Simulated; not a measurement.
# Run report: C2H3FNSi, single-point calculation

System: C2H3FNSi, multiplicity 2.
Method: UKS PBE0-D4/def2-TZVPP.

The geometry comes from this level: PBE0-D4/def2-TZVP.

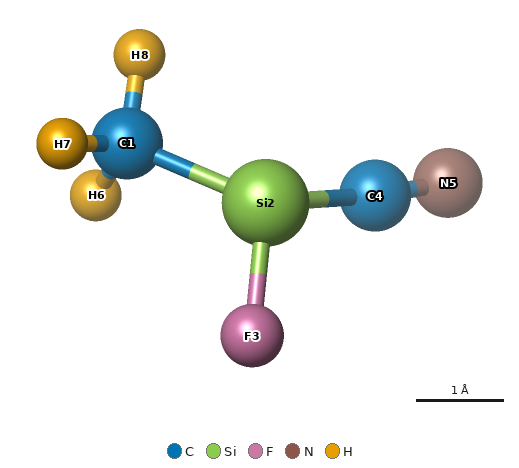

*The structure as given in the input (ball-and-stick view, seen at a tilt; atoms are numbered from 1 in the order of the input).*

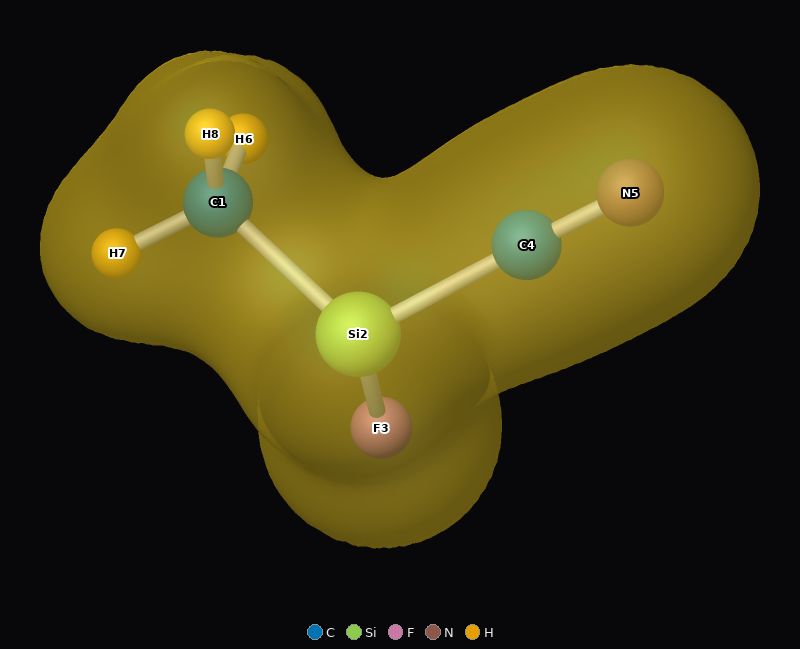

*Isosurface of the electron density at 0.1 e/Å³ (yellow), seen at a tilt.*

At this value the surface is in one piece. On the grid the lowest density along these lines, outside the cores, is 3.4 e/Å³ (C–N, 1.15 Å), 1 e/Å³ (Si–F, 1.60 Å), 0.78 e/Å³ (C–Si, 1.85 Å) and 1.9 e/Å³ (C–H, 1.09 Å).

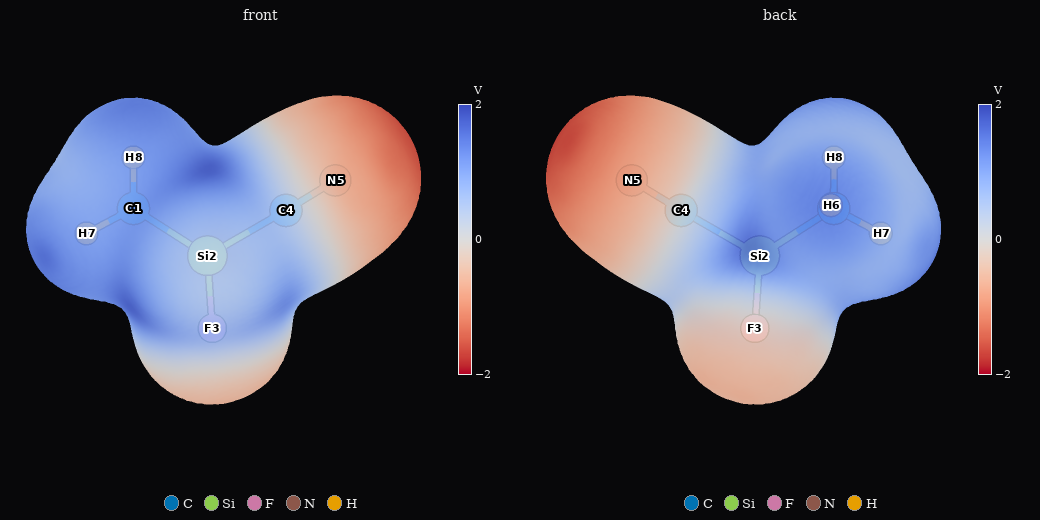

*The molecular electrostatic potential painted on the density surface at 0.002 e/bohr³, seen face on and from behind; red is negative and blue positive.*

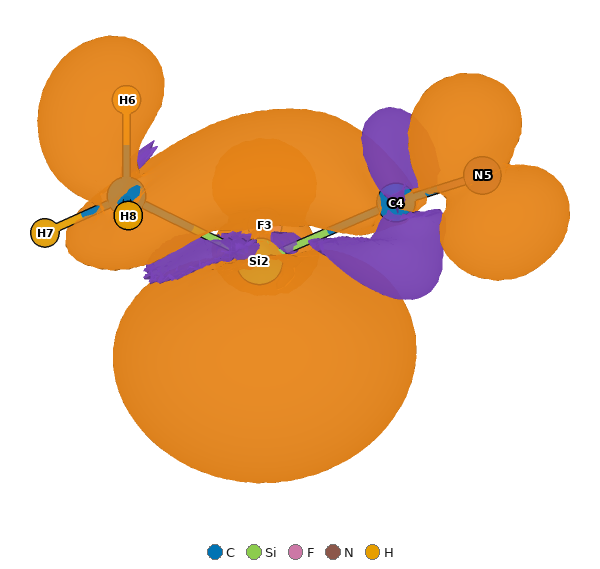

*Isosurfaces of the spin density at +0.005 (orange) and −0.005 e/Å³ (purple), seen from the side.*

The unpaired spin (1 electron) lies mostly on Si2 (about 0.7), in electrons by Hirshfeld's partition.

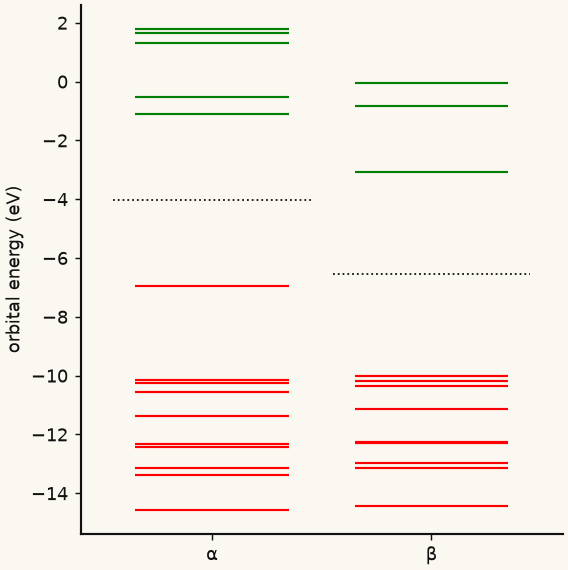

*Orbital energies near the frontier for α and β spins; the dotted line parts filled from empty levels, and levels within 0.02 eV of each other stand side by side.*

α: highest filled −6.96 eV, lowest empty −1.11 eV, 5.85 eV apart; β: highest filled −10.01 eV, lowest empty −3.08 eV, 6.93 eV apart.

The input that produced these results follows, with the program's output.

## The input
```yaml
crystal:
  periodic: [false, false, false]
  atoms:
    - {symbol: C, position_ang: [-0.720071, -0.694714, 0.614586]}
    - {symbol: Si, position_ang: [0.648158, 0.537442, 0.407396]}
    - {symbol: F, position_ang: [2.073131, -0.168594, 0.549192]}
    - {symbol: C, position_ang: [0.585762, 1.270804, -1.285939]}
    - {symbol: N, position_ang: [0.501086, 1.829683, -2.291991]}
    - {symbol: H, position_ang: [-0.589714, -1.510998, -0.101938]}
    - {symbol: H, position_ang: [-0.723730, -1.107282, 1.624658]}
    - {symbol: H, position_ang: [-1.682420, -0.213441, 0.428135]}
basis:
  gaussian: {orbitals: def2-TZVPP}
magnetization: {spin_polarized: true, initial_magnetization: 1}
hamiltonian: {xc: pbe0, dispersion: d4}
output: {orbitals: {seedname: orbitals}}
```

Run as:
```bash
dft run in.yaml --threads 4 --pin off --events-out ev --progress --plain --max-ram 10444MiB
```

## Log
```
Functional definition: PBE0
  name "PBE0"
  cite "Adamo & Barone, J. Chem. Phys. 110, 6158 (1999) doi:10.1063/1.478522"
  cite "Perdew, Burke & Ernzerhof, Phys. Rev. Lett. 77, 3865 (1996) doi:10.1103/PhysRevLett.77.3865"
  parent pbe
  parameter a = 0.25
  parameter kappa = 0.804
  parameter beta = 0.06672455060314922
  exchange = (1 - a)*pbe_x(kappa = kappa, mu = beta*pi^2/3) + a*exact_x
  correlation = pbe_c(beta = beta)
1139 factors; their error is unknown
mean field evaluation 1: about -14190.2321 eV, gradient 4.9e1 eV
mean field evaluation 2: about -14174.5820 eV, gradient 7.3e1 eV
mean field evaluation 4: about -14200.1610 eV, gradient 5.2e0 eV
mean field evaluation 8: about -14200.2761 eV, gradient 2.4e-1 eV
mean field evaluation 16: about -14200.3091 eV, gradient 3.0e-3 eV
mean field -14200.30909288 eV, -521.8517338482 hartree, gradient 3.9e-5 eV, S^2 0.752761; 0 other end points of the search recorded, 0 dependent functions left out
reference -14200.30912093 eV, -521.8517348790 hartree; 23, 22 occupied and 185, 186 virtual orbitals, 1139 factors
Total energy: -14200.44728374 eV, -521.8568122685 hartree
```

## Summary

- outcome: converged
- total energy: −14200.4473 eV
- mean-field energy: −14200.3091 eV
- dispersion energy: −0.1382 eV
- ⟨S²⟩: 0.753
- SCF solution under orbital rotations: stable
- HOMO (either spin): −6.96 eV
- LUMO (either spin): −3.08 eV
- hardware: 4 threads of Intel Xeon @ 2.80GHz, 23 GiB of memory available, shared host
- wall time: 2.8 s (CPU time 10 s)
- peak memory: 0.57 GiB
